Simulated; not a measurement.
# RuO+ (doublet): PBE, r2SCAN, PBE0, B3LYP, CAM-B3LYP, wB97M-V, B2PLYP, RPA-PBE over vertical gaps between states, def2-SVP

Aim: run RuO+ (doublet) with these functionals over vertical gaps between states, and hold them against the top wave-function level at the same points.

Computed with an electronic-structure code, Gaussian basis. Level: def2-SVP, all electrons in the functionals, frozen cores in the correlation of double hybrids and RPA.

Plan: PBE, r2SCAN, PBE0, B3LYP, CAM-B3LYP, wB97M-V, B2PLYP, RPA-PBE, at charge 1, doublet; charge 1, quartet.

9 further runs of the same task are left out: 4 for a known fault of the program, 3 that didn't finish, 2 set aside as unsound or not needed.

## (1) The geometry

The geometry is a PBE0/def2-TZVP stationary point (not a proven minimum). No spin-orbit coupling is included. Elements past krypton take def2 core potentials.

2 atoms, charge 1, spin multiplicity 2.

Atoms are counted from 1 here; the program's logs count them from 0.

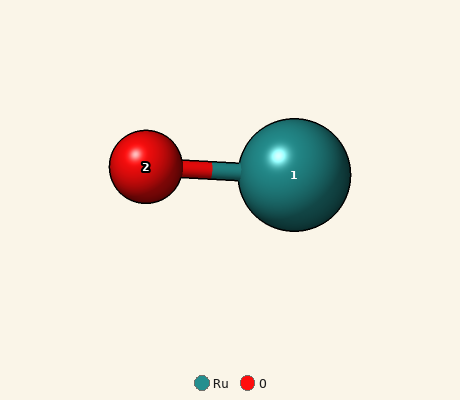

The structure; ruthenium teal, oxygen red; atoms are numbered from 1 in the order of the file.

No dispersion term is added; wB97M-V holds VV10 nonlocal correlation. B3LYP takes the VWN-RPA correlation.

The geometry shown and the zero of energy belong to the point charge 1, doublet. The yardstick, UCCSD(T), and other wave-function levels (R restricted, U unrestricted, valence and pair active spaces) come from earlier runs.

## (2) PBE, charge 1, doublet

Input file in.yaml:

```yaml
crystal:
  periodic: [false, false, false]
  atoms:
    - {symbol: Ru, position_ang: [0.000000, 0.000000, 0.000000]}
    - {symbol: O, position_ang: [0.000000, 0.000000, 1.595400]}
basis:
  gaussian: {orbitals: def2-SVP}
total_charge: 1
magnetization: {spin_polarized: true, initial_magnetization: 1}
hamiltonian: {xc: {name: PBE}}
output: {orbitals: {seedname: orbitals}}
```

Run with:

```
> dft run in.yaml --threads 1 --pin off --events-out ev --progress --plain --max-ram 2393MiB
```

Standard output:

```text
Functional definition: PBE
  name "PBE"
  cite "Perdew, Burke & Ernzerhof, Phys. Rev. Lett. 77, 3865 (1996) doi:10.1103/PhysRevLett.77.3865"
  parent pbe
  parameter kappa = 0.804
  parameter beta = 0.06672455060314922
  exchange = pbe_x(kappa = kappa, mu = beta*pi^2/3)
  correlation = pbe_c(beta = beta)
442 factors; their error is unknown
mean field evaluation 1: about -4598.3383 eV, gradient 6.7e1 eV
mean field evaluation 2: about -4398.8259 eV, gradient 1.7e2 eV
mean field evaluation 4: about -4603.3361 eV, gradient 5.8e1 eV
mean field evaluation 8: about -4614.8256 eV, gradient 2.9e0 eV
mean field evaluation 16: about -4614.8963 eV, gradient 1.3e-1 eV
mean field evaluation 32: about -4614.8360 eV, gradient 3.6e0 eV
mean field evaluation 64: about -4613.1413 eV, gradient 1.6e1 eV
mean field evaluation 96: about -4614.8879 eV, gradient 1.6e-2 eV
mean field evaluation 128: about -4614.3581 eV, gradient 1.1e0 eV
mean field evaluation 160: about -4613.3799 eV, gradient 1.4e1 eV
mean field evaluation 192: about -4614.8735 eV, gradient 5.1e-1 eV
mean field evaluation 224: about -4614.8407 eV, gradient 9.1e-1 eV
mean field -4614.90141063 eV, -169.5944987481 hartree, gradient 6.9e-6 eV, S^2 1.133112; 16 other end points of the search recorded, 0 dependent functions left out
reference -4614.90146190 eV, -169.5945006324 hartree; 12, 11 occupied and 33, 34 virtual orbitals, 442 factors
Total energy: -4614.90146190 eV, -169.5945006324 hartree
```

Wall time 17 s (1 thread of Arm Neoverse V1, shared host).

From the report: ⟨S²⟩ of the determinant 1.133 (pure doublet: 0.75).

## (3) PBE, charge 1, quartet

Changes to in.yaml since step 2:

```diff
@@ -8,3 +8,3 @@
 total_charge: 1
-magnetization: {spin_polarized: true, initial_magnetization: 1}
+magnetization: {spin_polarized: true, initial_magnetization: 3}
 hamiltonian: {xc: {name: PBE}}
```

Same command.

Standard output, cut to the lines that bear on the results:

```text
Functional definition: PBE
  name "PBE"
  cite "Perdew, Burke & Ernzerhof, Phys. Rev. Lett. 77, 3865 (1996) doi:10.1103/PhysRevLett.77.3865"
  parent pbe
[...]
442 factors; their error is unknown
[...]
mean field -4614.76117011 eV, -169.5893450042 hartree, gradient 2.6e-6 eV, S^2 3.754054; 13 other end points of the search recorded, 0 dependent functions left out
reference -4614.76122021 eV, -169.5893468453 hartree; 13, 10 occupied and 32, 35 virtual orbitals, 442 factors
Total energy: -4614.76122021 eV, -169.5893468453 hartree
```

It took 12 s on 1 thread of Arm Neoverse V1, shared host.

From the report: ⟨S²⟩ of the determinant 3.754 (pure quartet: 3.75).

From charge 1, doublet: +3.2 kcal/mol.

## (4) r2SCAN, charge 1, doublet

Input file in.yaml:

```yaml
crystal:
  periodic: [false, false, false]
  atoms:
    - {symbol: Ru, position_ang: [0.000000, 0.000000, 0.000000]}
    - {symbol: O, position_ang: [0.000000, 0.000000, 1.595400]}
basis:
  gaussian: {orbitals: def2-SVP}
total_charge: 1
magnetization: {spin_polarized: true, initial_magnetization: 1}
hamiltonian: {xc: {name: r2SCAN}}
```

Same command.

Standard output, cut to the lines that bear on the results:

```text
Functional definition: r2SCAN
  name "r2SCAN"
  cite "Furness, Kaplan, Ning, Perdew & Sun, J. Phys. Chem. Lett. 11, 8208 (2020) doi:10.1021/acs.jpclett.0c02405"
  cite "Furness, Kaplan, Ning, Perdew & Sun, J. Phys. Chem. Lett. 11, 9248 (2020) doi:10.1021/acs.jpclett.0c03077"
  parent r2scan
[...]
442 factors; their error is unknown
[...]
mean field -4615.91778763 eV, -169.6318499141 hartree, gradient 4.8e-6 eV, S^2 1.502837; 27 other end points of the search recorded, 0 dependent functions left out
reference -4615.91781116 eV, -169.6318507788 hartree; 12, 11 occupied and 33, 34 virtual orbitals, 442 factors
Total energy: -4615.91781116 eV, -169.6318507788 hartree
```

Wall time 57 s (1 thread of Arm Neoverse V1, shared host).

From the report: ⟨S²⟩ of the determinant 1.503 (pure doublet: 0.75). The determinant is far from a pure spin state, so its energy mixes those of several spin states (harmless only where they are near-degenerate, as at dissociation).

## (5) r2SCAN, charge 1, quartet

Changes to in.yaml since step 4:

```diff
@@ -8,3 +8,3 @@
 total_charge: 1
-magnetization: {spin_polarized: true, initial_magnetization: 1}
+magnetization: {spin_polarized: true, initial_magnetization: 3}
 hamiltonian: {xc: {name: r2SCAN}}
```

The command is unchanged.

Standard output, cut to the lines that bear on the results:

```text
Functional definition: r2SCAN
  name "r2SCAN"
  cite "Furness, Kaplan, Ning, Perdew & Sun, J. Phys. Chem. Lett. 11, 8208 (2020) doi:10.1021/acs.jpclett.0c02405"
  cite "Furness, Kaplan, Ning, Perdew & Sun, J. Phys. Chem. Lett. 11, 9248 (2020) doi:10.1021/acs.jpclett.0c03077"
  parent r2scan
[...]
442 factors; their error is unknown
[...]
mean field -4616.14161058 eV, -169.6400752557 hartree, gradient 8.5e-6 eV, S^2 3.759275; 11 other end points of the search recorded, 0 dependent functions left out
reference -4616.14163585 eV, -169.6400761844 hartree; 13, 10 occupied and 32, 35 virtual orbitals, 442 factors
Total energy: -4616.14163585 eV, -169.6400761844 hartree
```

It took 19 s on 1 thread of Arm Neoverse V1, shared host.

From the report: ⟨S²⟩ of the determinant 3.759 (pure quartet: 3.75).

From charge 1, doublet: -5.2 kcal/mol.

## (6) PBE0, charge 1, doublet

Changes to in.yaml since step 5:

```diff
@@ -8,3 +8,4 @@
 total_charge: 1
-magnetization: {spin_polarized: true, initial_magnetization: 3}
-hamiltonian: {xc: {name: r2SCAN}}
+magnetization: {spin_polarized: true, initial_magnetization: 1}
+hamiltonian: {xc: {name: PBE0}}
+output: {orbitals: {seedname: orbitals}}
```

Launched as before.

Standard output, cut to the lines that bear on the results:

```text
Functional definition: PBE0
  name "PBE0"
  cite "Adamo & Barone, J. Chem. Phys. 110, 6158 (1999) doi:10.1063/1.478522"
  cite "Perdew, Burke & Ernzerhof, Phys. Rev. Lett. 77, 3865 (1996) doi:10.1103/PhysRevLett.77.3865"
  parent pbe
[...]
462 factors; integrals over basis functions are off by at most 1.2e-3 eV
[...]
mean field -4613.28607596 eV, -169.5351362940 hartree, gradient 6.5e-6 eV, S^2 1.146641; 9 other end points of the search recorded, 0 dependent functions left out
reference -4613.28611526 eV, -169.5351377381 hartree; 12, 11 occupied and 33, 34 virtual orbitals, 462 factors
Total energy: -4613.28611526 eV, -169.5351377381 hartree
```

It took 13 s on 1 thread of Arm Neoverse V1, shared host.

From the report: ⟨S²⟩ of the determinant 1.147 (pure doublet: 0.75).

## (7) PBE0, charge 1, quartet

Changes to in.yaml since step 6:

```diff
@@ -8,3 +8,3 @@
 total_charge: 1
-magnetization: {spin_polarized: true, initial_magnetization: 1}
+magnetization: {spin_polarized: true, initial_magnetization: 3}
 hamiltonian: {xc: {name: PBE0}}
```

Launched as before.

Standard output, cut to the lines that bear on the results:

```text
Functional definition: PBE0
  name "PBE0"
  cite "Adamo & Barone, J. Chem. Phys. 110, 6158 (1999) doi:10.1063/1.478522"
  cite "Perdew, Burke & Ernzerhof, Phys. Rev. Lett. 77, 3865 (1996) doi:10.1103/PhysRevLett.77.3865"
  parent pbe
[...]
462 factors; integrals over basis functions are off by at most 1.2e-3 eV
[...]
mean field -4613.49025954 eV, -169.5426399021 hartree, gradient 1.1e-5 eV, S^2 3.759965; 2 other end points of the search recorded, 0 dependent functions left out
reference -4613.49029841 eV, -169.5426413305 hartree; 13, 10 occupied and 32, 35 virtual orbitals, 462 factors
Total energy: -4613.49029841 eV, -169.5426413305 hartree
```

Wall time 2.8 s (1 thread of Arm Neoverse V1, shared host).

From the report: ⟨S²⟩ of the determinant 3.760 (pure quartet: 3.75).

From charge 1, doublet: -4.7 kcal/mol.

The fields below are evaluated on a grid from the run's orbitals.

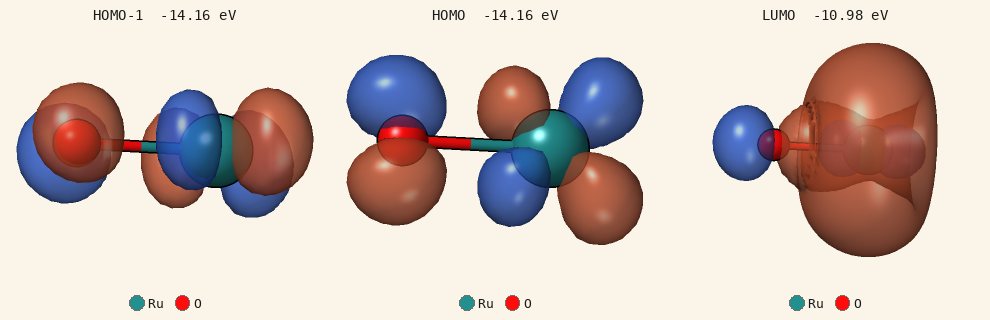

PBE0/def2-SVP orbitals (alpha spin) near the gap, drawn at the value that encloses 70 % of each; the two colours are the two signs.

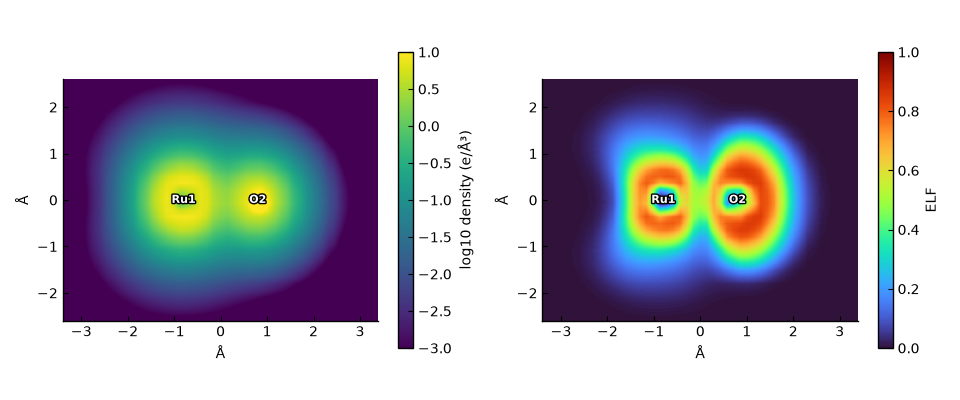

Density (left) and ELF (right) in a plane through or near 2 of the atoms.

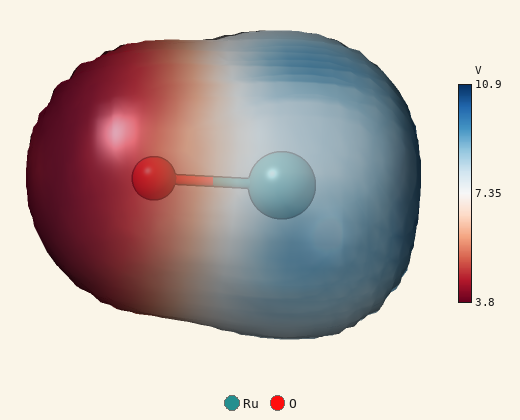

Electrostatic potential on the surface of density 0.002 e/bohr³; red is low, blue high. It runs from 3.80 V near O2 to 10.89 V near Ru1.

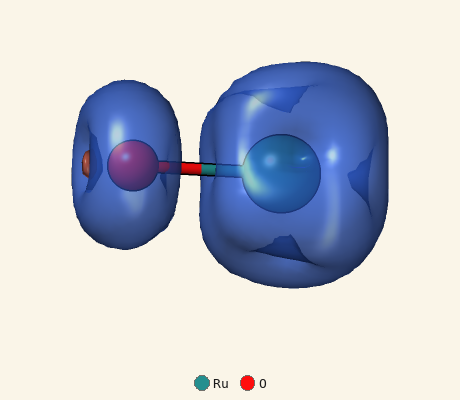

Spin density at ±0.07 e/Å³ (alpha excess blue, beta excess red).

## (8) B3LYP, charge 1, doublet

Input file in.yaml:

```yaml
crystal:
  periodic: [false, false, false]
  atoms:
    - {symbol: Ru, position_ang: [0.000000, 0.000000, 0.000000]}
    - {symbol: O, position_ang: [0.000000, 0.000000, 1.595400]}
basis:
  gaussian: {orbitals: def2-SVP}
total_charge: 1
magnetization: {spin_polarized: true, initial_magnetization: 1}
hamiltonian: {xc: {name: B3LYP}}
```

The command is unchanged.

Standard output, cut to the lines that bear on the results:

```text
Functional definition: B3LYP
  name "B3LYP"
  cite "Stephens, Devlin, Chabalowski & Frisch, J. Phys. Chem. 98, 11623 (1994) doi:10.1021/j100096a001"
  cite "Becke, Phys. Rev. A 38, 3098 (1988) doi:10.1103/PhysRevA.38.3098"
  cite "Lee, Yang & Parr, Phys. Rev. B 37, 785 (1988) doi:10.1103/PhysRevB.37.785"
  cite "Vosko, Wilk & Nusair, Can. J. Phys. 58, 1200 (1980) doi:10.1139/p80-159"
[...]
462 factors; integrals over basis functions are off by at most 1.2e-3 eV
[...]
mean field -4616.71470923 eV, -169.6611362427 hartree, gradient 9.3e-6 eV, S^2 1.036593; 10 other end points of the search recorded, 0 dependent functions left out
reference -4616.71491749 eV, -169.6611438960 hartree; 12, 11 occupied and 33, 34 virtual orbitals, 462 factors
Total energy: -4616.71491749 eV, -169.6611438960 hartree
```

Wall time 16 s (1 thread of Arm Neoverse V1, shared host).

From the report: ⟨S²⟩ of the determinant 1.037 (pure doublet: 0.75).

## (9) B3LYP, charge 1, quartet

Changes to in.yaml since step 8:

```diff
@@ -8,3 +8,3 @@
 total_charge: 1
-magnetization: {spin_polarized: true, initial_magnetization: 1}
+magnetization: {spin_polarized: true, initial_magnetization: 3}
 hamiltonian: {xc: {name: B3LYP}}
```

Launched as before.

Standard output, cut to the lines that bear on the results:

```text
Functional definition: B3LYP
  name "B3LYP"
  cite "Stephens, Devlin, Chabalowski & Frisch, J. Phys. Chem. 98, 11623 (1994) doi:10.1021/j100096a001"
  cite "Becke, Phys. Rev. A 38, 3098 (1988) doi:10.1103/PhysRevA.38.3098"
  cite "Lee, Yang & Parr, Phys. Rev. B 37, 785 (1988) doi:10.1103/PhysRevB.37.785"
  cite "Vosko, Wilk & Nusair, Can. J. Phys. 58, 1200 (1980) doi:10.1139/p80-159"
[...]
462 factors; integrals over basis functions are off by at most 1.2e-3 eV
[...]
mean field -4616.78181209 eV, -169.6636022273 hartree, gradient 2.2e-5 eV, S^2 3.758109; 2 other end points of the search recorded, 0 dependent functions left out
reference -4616.78201512 eV, -169.6636096884 hartree; 13, 10 occupied and 32, 35 virtual orbitals, 462 factors
Total energy: -4616.78201512 eV, -169.6636096884 hartree
```

It took 2.5 s on 1 thread of Arm Neoverse V1, shared host.

From the report: ⟨S²⟩ of the determinant 3.758 (pure quartet: 3.75).

From charge 1, doublet: -1.5 kcal/mol.

## (10) CAM-B3LYP, charge 1, doublet

Changes to in.yaml since step 9:

```diff
@@ -8,3 +8,3 @@
 total_charge: 1
-magnetization: {spin_polarized: true, initial_magnetization: 3}
-hamiltonian: {xc: {name: B3LYP}}
+magnetization: {spin_polarized: true, initial_magnetization: 1}
+hamiltonian: {xc: {name: CAM-B3LYP}}
```

The command is unchanged.

Standard output, cut to the lines that bear on the results:

```text
Functional definition: CAM-B3LYP
  name "CAM-B3LYP"
  cite "Yanai, Tew & Handy, Chem. Phys. Lett. 393, 51 (2004) doi:10.1016/j.cplett.2004.06.011"
  cite "Iikura, Tsuneda, Yanai & Hirao, J. Chem. Phys. 115, 3540 (2001) doi:10.1063/1.1383587"
  cite "Becke, Phys. Rev. A 38, 3098 (1988) doi:10.1103/PhysRevA.38.3098"
  cite "Lee, Yang & Parr, Phys. Rev. B 37, 785 (1988) doi:10.1103/PhysRevB.37.785"
  cite "Vosko, Wilk & Nusair, Can. J. Phys. 58, 1200 (1980) doi:10.1139/p80-159"
[...]
  # Exact exchange under (alpha + beta erf(omega r))/r, Becke's under what is left of 1/r.
[...]
462 factors; integrals over basis functions are off by at most 1.2e-3 eV
111 factors; integrals over basis functions are off by at most 5.0e-5 eV
[...]
mean field -4613.82571758 eV, -169.5549677578 hartree, gradient 3.5e-6 eV, S^2 1.033170; 9 other end points of the search recorded, 0 dependent functions left out
reference -4613.82581927 eV, -169.5549714948 hartree; 12, 11 occupied and 33, 34 virtual orbitals, 462 factors
Total energy: -4613.82581927 eV, -169.5549714948 hartree
```

Wall time 15 s (1 thread of Arm Neoverse V1, shared host).

From the report: ⟨S²⟩ of the determinant 1.033 (pure doublet: 0.75).

[end of part 1 of 2]
